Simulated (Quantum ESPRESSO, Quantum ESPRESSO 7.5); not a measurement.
# Work function and surface energy of Cu(111) against thickness

How thick must a slab of Cu(111) be?

Method: plane-wave DFT, PBE, GBRV ultrasoft pseudopotentials, in Quantum ESPRESSO 7.5.

**What experiment says.**

“Anisotropic work function of elemental crystals” (2019, arxiv:1902.07811) quotes from earlier work for Cu (clean (111) face): work function (clean (111) face) 4.9 eV.

**1. Starting point**

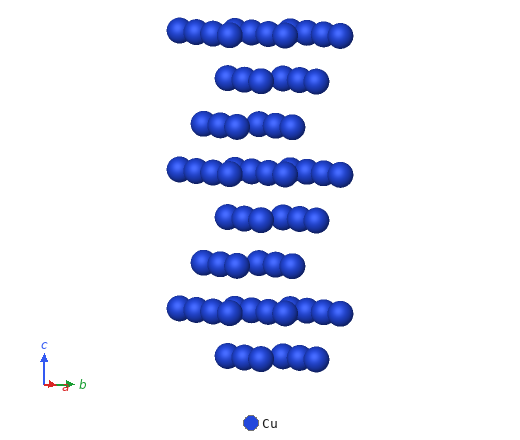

Start, viewed from the side, with the c axis up; copper blue. 3×2×1 cells are drawn. Some periodic images of atoms are drawn too.

The cell holds 8 atoms: 8 Cu. Cell: a = 2.553 Å, b = 2.553 Å, c = 29.590 Å, α = 90.0°, β = 90.0°, γ = 60.0°. It derives from Cu. Vacuum lies along c.

Structure file:

```
Cu
1.0
     2.55266    0.00000    0.00000
     1.27633    2.21066    0.00000
     0.00000    0.00000   29.58964
Cu
8
Direct
  0.66667 0.66667 0.25347
  0.00000 0.00000 0.32391
  0.33333 0.33333 0.39434
  0.66667 0.66667 0.46478
  0.00000 0.00000 0.53522
  0.33333 0.33333 0.60566
  0.66667 0.66667 0.67609
  0.00000 0.00000 0.74653
```

**2. Running the series**

ASE writes the inputs, starts pw.x and reads the results. Under ESM bc1 the zero of energy of a symmetric slab is the vacuum, so the work function is minus the Fermi level.

File run.py:

```python
import json
import numpy as np
from ase.build import fcc111
from ase.calculators.espresso import Espresso, EspressoProfile

profile = EspressoProfile(command='mpirun -n 4 pw.x -nk 4', pseudo_dir='../pseudo')
pseudopotentials = {'Cu': 'cu_pbe_v1.2.uspp.F.UPF'}
system = {'ecutwfc': 40, 'ecutrho': 200, 'occupations': 'smearing', 'smearing': 'mv', 'degauss': 0.02}


def calculator(name, kpts, **extra):
    data = dict(control=dict(tprnfor=True, verbosity='high', disk_io='none'),
                system=system | extra,
                electrons=dict(conv_thr=1e-07, mixing_beta=0.4, mixing_mode='local-TF',
                               electron_maxstep=100))
    return Espresso(profile=profile, directory=name, pseudopotentials=pseudopotentials, kpts=kpts, input_data=data)


def centre(atoms):
    z = atoms.positions[:, 2]
    atoms.positions[:, 2] -= (z.max() + z.min()) / 2  # ESM wants the slab about z = 0
    return atoms


rows = []
for n in [3, 4, 5, 6, 7, 8]:
    slab = centre(fcc111('Cu', size=(1, 1, n), a=3.61, vacuum=7.5, periodic=True))
    slab.set_initial_magnetic_moments([0.0] * n)
    slab.calc = calculator(f'n{n}', (12, 12, 1), assume_isolated='esm', esm_bc='bc1')
    energy = slab.get_potential_energy()
    work = -slab.calc.get_fermi_level()
    force = slab.get_forces()[-1, 2]
    rows.append([n, energy, work, force])
    print(f'{n} layers: E = {energy:.5f} eV, work function {work:.3f} eV, force on the top atom {force:+.3f} eV/A')

n, energy = np.array(rows)[:, :2].T
slope, offset = np.polyfit(n[1:], energy[1:], 1)
area = np.linalg.norm(np.cross(*slab.cell[:2]))
gamma = offset / (2 * area) * 16.0218
print(f'bulk energy from the slope {slope:.5f} eV an atom; unrelaxed surface energy {gamma:.3f} J/m^2')
json.dump(dict(rows=rows, slope=slope, gamma=gamma), open('result.json', 'w'))
```

Launch:

```console
$ OMP_NUM_THREADS=1 python run.py
```

The log of the run:

```text
3 layers: E = -16480.25124 eV, work function 4.794 eV, force on the top atom -0.008 eV/A
4 layers: E = -21974.01764 eV, work function 4.790 eV, force on the top atom +0.013 eV/A
5 layers: E = -27467.72672 eV, work function 4.776 eV, force on the top atom +0.009 eV/A
6 layers: E = -32961.46888 eV, work function 4.745 eV, force on the top atom +0.012 eV/A
7 layers: E = -38455.20472 eV, work function 4.841 eV, force on the top atom +0.030 eV/A
8 layers: E = -43948.91888 eV, work function 4.794 eV, force on the top atom +0.025 eV/A
bulk energy from the slope -5493.72805 eV an atom; unrelaxed surface energy 1.279 J/m^2
```

It took 8 min on 4 MPI ranks of Arm Neoverse V2, shared host; peak memory 0.7 GiB.

The input that ASE wrote for the first run, and its log:

```
&CONTROL
   verbosity        = 'high'
   tprnfor          = .true.
   disk_io          = 'none'
   pseudo_dir       = '../pseudo'
/
&SYSTEM
   ecutwfc          = 40
   ecutrho          = 200
   occupations      = 'smearing'
   degauss          = 0.02
   smearing         = 'mv'
   assume_isolated  = 'esm'
   esm_bc           = 'bc1'
   ntyp             = 1
   nat              = 3
   ibrav            = 0
/
&ELECTRONS
   electron_maxstep = 100
   conv_thr         = 1e-07
   mixing_mode      = 'local-TF'
   mixing_beta      = 0.4
/
&IONS
/
&CELL
/
&FCP
/
&RISM
/
ATOMIC_SPECIES
Cu 63.546 cu_pbe_v1.2.uspp.F.UPF

K_POINTS automatic
12 12 1  0 0 0

CELL_PARAMETERS angstrom
2.55265548008344 0.00000000000000 0.00000000000000
1.27632774004172 2.21066449286182 0.00000000000000
0.00000000000000 0.00000000000000 19.16846894354910

ATOMIC_POSITIONS angstrom
Cu 1.2763277400 0.7368881643 -2.0842344718  
Cu -0.0000000000 1.4737763286 0.0000000000  
Cu 0.0000000000 0.0000000000 2.0842344718
```

```text
Program PWSCF v.7.5 starts
[citation notice left out]

     Parallel version (MPI & OpenMP), running on       4 processor cores
     Number of MPI processes:                 4
     Threads/MPI process:                     1

     MPI processes distributed on     1 nodes
[... 1 line left out ...]

Warning: card &CELL ignored
Warning: card &FCP ignored
Warning: card &RISM ignored

     Current dimensions of program PWSCF are:
     Max number of different atomic species (ntypx) = 10
     Max number of k-points (npk) =  40000
     Max angular momentum in pseudopotentials (lmaxx) =  4
     Message from routine setup:
     using ibrav=0 with symmetry is DISCOURAGED, use correct ibrav instead

     K-points division:     npool     =       4
     Subspace diagonalization in iterative solution of the eigenvalue problem:
     a serial algorithm will be used

     G-vector sticks info
     --------------------
     sticks:   dense  smooth     PW     G-vecs:    dense   smooth      PW
     Sum         313     253     85                34843    25021    4897

     Using Slab Decomposition

     bravais-lattice index     =            0
     lattice parameter (alat)  =       4.8238  a.u.
     unit-cell volume          =     729.9600 (a.u.)^3
     number of atoms/cell      =            3
     number of atomic types    =            1
     number of electrons       =        57.00
     number of Kohn-Sham states=           35
     kinetic-energy cutoff     =      40.0000  Ry
     charge density cutoff     =     200.0000  Ry
     scf convergence threshold =      1.0E-07
     mixing beta               =       0.4000
     number of iterations used =            8  local-TF  mixing
     Exchange-correlation= SLA  PW   PBE  PBE
                           (   1   4   3   4   0   0   0)

     Effective Screening Medium Method
     =================================
     Boundary Conditions: Vacuum-Slab-Vacuum
     total charge in unit cell        =   0.0000
     grid points for fit at edges     =        4

[... 10 lines left out ...]
     PseudoPot. # 1 for Cu read from file:
     ../pseudo/cu_pbe_v1.2.uspp.F.UPF
     Pseudo is Ultrasoft + core correction, Zval = 19.0
     Generated by new atomic code, or converted to UPF format
     Using radial grid of  867 points,  6 beta functions with:
                l(1) =   0
                l(2) =   0
                l(3) =   1
                l(4) =   1
                l(5) =   2
                l(6) =   2
     Q(r) pseudized with  8 coefficients,  rinner =    1.150   1.150   1.150
                                                       1.150   1.150

     atomic species   valence    mass     pseudopotential
     Cu               19.00    63.54600     Cu( 1.00)

     12 Sym. Ops., with inversion, found ( 6 have fractional translation)

                                    s                        frac. trans.

      isym =  1     identity

[... 575 lines left out ...]

     occupation numbers
     1.0000   1.0000   1.0000   1.0000   1.0000   1.0000   1.0000   1.0000
     1.0000   1.0000   1.0000   1.0000   1.0000   1.0000   1.0000   1.0000
     1.0000   1.0000   1.0000   1.0000   1.0000   1.0000   1.0000   1.0000
     1.0000   1.0000   1.0000   1.0000   1.0000   1.0000   0.6423   0.0000
     0.0000   0.0000   0.0000

[... 216 lines left out ...]

     the Fermi energy is    -4.7943 ev

!    total energy              =   -1211.27623040 Ry
     estimated scf accuracy    <       0.00000009 Ry
     smearing contrib. (-TS)   =      -0.00107776 Ry
     internal energy E=F+TS    =   -1211.27515264 Ry

     The total energy is F=E-TS. E is the sum of the following terms:
     one-electron contribution =    6817.69132318 Ry
     hartree contribution      =   -3417.71367353 Ry
     xc contribution           =    -116.34147595 Ry
     ewald contribution        =   -4494.91132634 Ry

     convergence has been achieved in  25 iterations

     negative rho (up, down):  5.681E-05 0.000E+00

     Forces acting on atoms (cartesian axes, Ry/au):

     atom    1 type  1   force =     0.00000000    0.00000000    0.00029313
     atom    2 type  1   force =    -0.00000000    0.00000000    0.00000000
     atom    3 type  1   force =     0.00000000    0.00000000   -0.00029313
     The non-local contrib.  to forces
     atom    1 type  1   force =     0.00000000    0.00000000   -0.23468173
     atom    2 type  1   force =     0.00000000    0.00000000    0.00000000
     atom    3 type  1   force =     0.00000000    0.00000000    0.23468173
     The ionic contribution  to forces
     atom    1 type  1   force =     0.00000000    0.00000000 -448.46079031
     atom    2 type  1   force =    -0.00000000   -0.00000000   -0.00000000
     atom    3 type  1   force =    -0.00000000    0.00000000  448.46079031
     The local contribution  to forces
     atom    1 type  1   force =     0.00000003   -0.00000001  448.69534667
     atom    2 type  1   force =    -0.00000003   -0.00000002    0.00000926
     atom    3 type  1   force =    -0.00000003    0.00000001 -448.69532815
     The core correction contribution to forces
     atom    1 type  1   force =     0.00000000   -0.00000000    0.00025822
     atom    2 type  1   force =    -0.00000000   -0.00000000    0.00000000
     atom    3 type  1   force =    -0.00000000    0.00000000   -0.00025822
     The Hubbard contrib.    to forces
     atom    1 type  1   force =     0.00000000    0.00000000    0.00000000
     atom    2 type  1   force =     0.00000000    0.00000000    0.00000000
     atom    3 type  1   force =     0.00000000    0.00000000    0.00000000
     The SCF correction term to forces
     atom    1 type  1   force =     0.00000000   -0.00000000    0.00016934
     atom    2 type  1   force =    -0.00000000   -0.00000000   -0.00000022
     atom    3 type  1   force =     0.00000000   -0.00000000   -0.00016973

     Total force =     0.000415     Total SCF correction =     0.000240
     SCF correction compared to forces is large: reduce conv_thr to get better values
     Message from routine punch:
     Nothing written, as per user request (disk_io='none')

[... 1 line left out ...]

[... 1 line left out ...]

[... 1 line left out ...]

[... 3 lines left out ...]

[... 1 line left out ...]

[... 2 lines left out ...]

[... 1 line left out ...]

[... 1 line left out ...]

=------------------------------------------------------------------------------=
   JOB DONE.
=------------------------------------------------------------------------------=
```

Numbers from this step:

* surface energy: 1.279 J/m²
* work function of the thickest slab: 4.794 eV

Table of work function by layers:

| layers | work function (eV) |
| --- | --- |
| 3.00 | 4.79 |
| 4.00 | 4.79 |
| 5.00 | 4.78 |
| 6.00 | 4.75 |
| 7.00 | 4.84 |
| 8.00 | 4.79 |

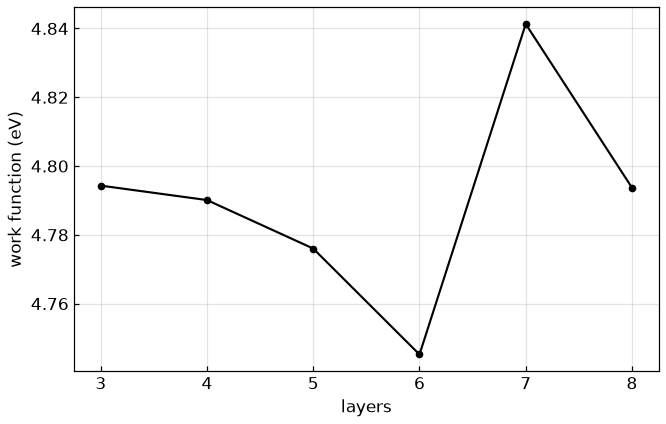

Work function against layers.

Table of force on the top atom along the normal by layers:

| layers | force on the top atom along the normal (eV/Å) |
| --- | --- |
| 3.00 | -0.00754 |
| 4.00 | 0.0127 |
| 5.00 | 0.00906 |
| 6.00 | 0.0120 |
| 7.00 | 0.0296 |
| 8.00 | 0.0252 |

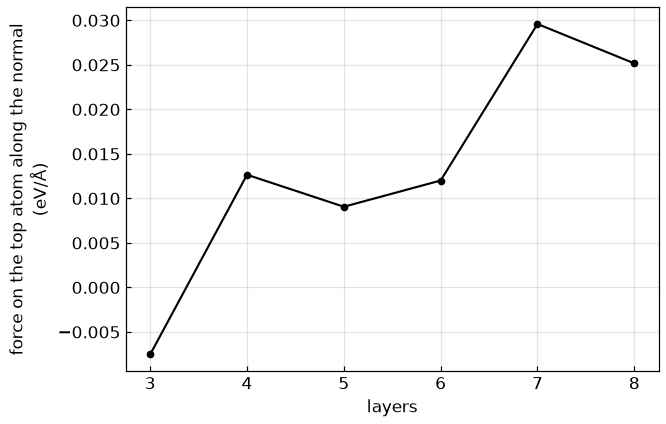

Force on the top atom along the normal against layers.

Table of energy less the bulk line's slope by layers:

| layers | energy less the bulk line's slope (meV) |
| --- | --- |
| 3.00 | 933 |
| 4.00 | 895 |
| 5.00 | 914 |
| 6.00 | 899 |
| 7.00 | 892 |
| 8.00 | 905 |

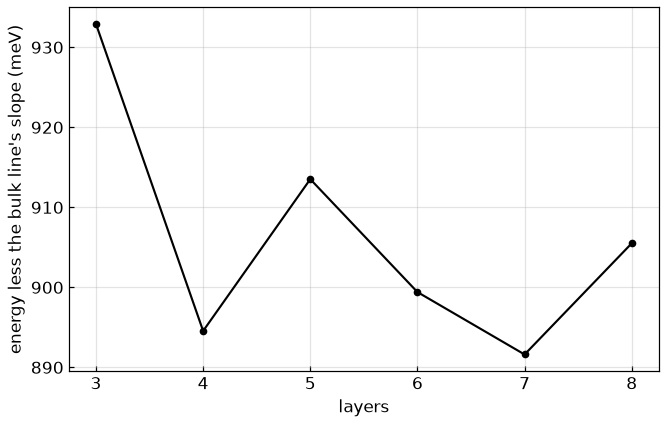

Energy less the bulk line's slope against layers.

**3. The script: RPBE, GBRV ultrasoft**

Level of this step: plane-wave DFT, RPBE, GBRV ultrasoft pseudopotentials made under PBE (Quantum ESPRESSO 7.5). input_dft overrides the functional of the files.

run.py is the input of step 2 with these lines changed:

```diff
@@ -7,3 +7,3 @@
 pseudopotentials = {'Cu': 'cu_pbe_v1.2.uspp.F.UPF'}
-system = {'ecutwfc': 40, 'ecutrho': 200, 'occupations': 'smearing', 'smearing': 'mv', 'degauss': 0.02}
+system = {'ecutwfc': 40, 'ecutrho': 200, 'input_dft': 'rpbe', 'occupations': 'smearing', 'smearing': 'mv', 'degauss': 0.02}
```

Launch:

```console
$ OMP_NUM_THREADS=1 python run.py
```

The log of the run:

```text
3 layers: E = -16483.54386 eV, work function 4.620 eV, force on the top atom +0.178 eV/A
4 layers: E = -21978.35457 eV, work function 4.618 eV, force on the top atom +0.183 eV/A
5 layers: E = -27473.10698 eV, work function 4.600 eV, force on the top atom +0.182 eV/A
6 layers: E = -32967.89303 eV, work function 4.571 eV, force on the top atom +0.186 eV/A
7 layers: E = -38462.67194 eV, work function 4.668 eV, force on the top atom +0.219 eV/A
8 layers: E = -43957.43015 eV, work function 4.620 eV, force on the top atom +0.194 eV/A
bulk energy from the slope -5494.77161 eV an atom; unrelaxed surface energy 1.048 J/m^2
```

It took 8.2 min on 4 MPI ranks; peak memory 0.7 GiB; 33 min of CPU time.

Read from the output:

```
surface energy                     : 1.048 J/m²
work function of the thickest slab : 4.620 eV
```

The work function by layers:

| layers | work function (eV) |
| --- | --- |
| 3.00 | 4.62 |
| 4.00 | 4.62 |
| 5.00 | 4.60 |
| 6.00 | 4.57 |
| 7.00 | 4.67 |
| 8.00 | 4.62 |

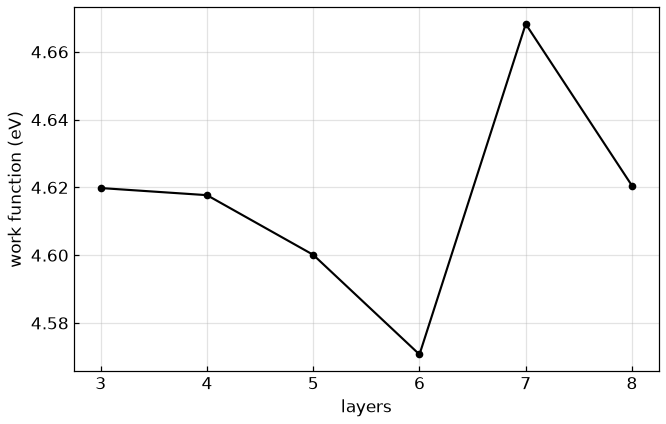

Work function against layers.

Table of force on the top atom along the normal by layers:

| layers | force on the top atom along the normal (eV/Å) |
| --- | --- |
| 3.00 | 0.178 |
| 4.00 | 0.183 |
| 5.00 | 0.182 |
| 6.00 | 0.186 |
| 7.00 | 0.219 |
| 8.00 | 0.194 |

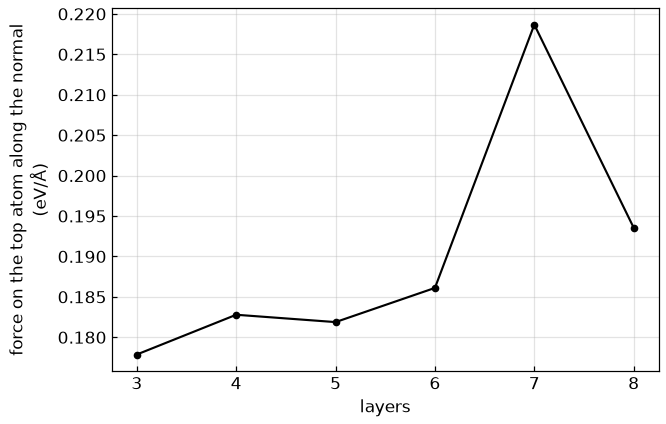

Force on the top atom along the normal against layers.

Table of energy less the bulk line's slope by layers:

| layers | energy less the bulk line's slope (meV) |
| --- | --- |
| 3.00 | 771 |
| 4.00 | 732 |
| 5.00 | 751 |
| 6.00 | 737 |
| 7.00 | 729 |
| 8.00 | 743 |

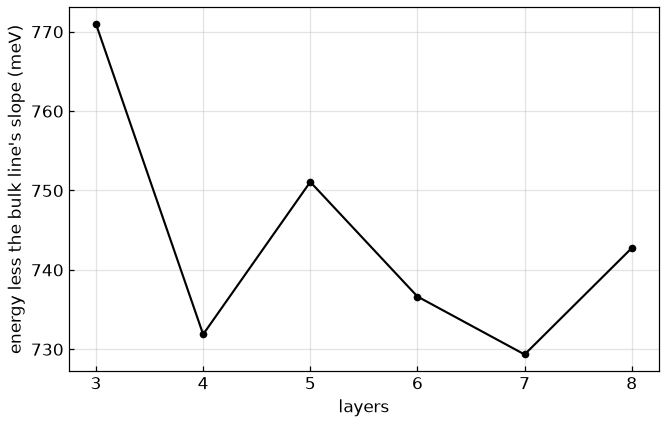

Energy less the bulk line's slope, plotted against layers.

**4. By hand**

γ = (E_N − N e_bulk)/(2A). The excess of the thickest slab is 0.905 eV and A = 5.643 Å²: 0.905/(2 × 5.643) × 16.02 = 1.29 J/m² (1 eV/Å² = 16.02 J/m²); the fit's intercept gives 1.28.

**5. Summary of results**

| Property | Result |
| --- | --- |
| work function of the thickest slab, PBE, GBRV ultrasoft | 4.79 eV |
| unrelaxed surface energy, PBE, GBRV ultrasoft | 1.28 J/m² |
| work function of the thickest slab, RPBE, GBRV ultrasoft (made under PBE) | 4.62 eV |
| unrelaxed surface energy, RPBE, GBRV ultrasoft (made under PBE) | 1.05 J/m² |

**Reading.** The thickest slab gives a work function of 4.79 eV and the series an unrelaxed surface energy of 1.28 J/m² (PBE, GBRV ultrasoft). The work function swings by 0.10 eV over 3 to 8 layers and by 0.05 eV over the last step; confined states crossing the Fermi level and the finite mesh both contribute. From 3 layers on it stays within 0.1 eV. The top atom feels almost no force. The slabs are cut from the bulk at the tabulated lattice constant and not relaxed; the surface energy comes from a straight line through the energies of all but the thinnest slab.

Calculation against experiment:

| quantity | measured | PBE, GBRV | RPBE, GBRV (made under PBE) |
| --- | --- | --- | --- |
| work function (clean (111) face) (eV) | 4.9 | 4.79 (-0.11 eV) | 4.62 (-0.28 eV) |

Measured values from arxiv:1902.07811 (2019).

Verdict: The grades are ours: good and fair within 3 and 7 % for the work function. Other measurements of the same face can differ from the value quoted by 0.1 to 0.2 eV.

[Logs are printed without paths, hosts, clocks, repeated set-up lines and the standing remarks that a program may print on its own settings, such as how far it seeks lower states.]

[Hosts, paths, dates, database ids (printed as entryN), source tags and the programs' standing remarks are cut or masked in the printed files.]

[Maps of the electrostatic potential energy from the unnamed code leave out the sawtooth potential of an applied field or a dipole correction, so their vacuum need not be flat; planar profiles and work functions include it.]
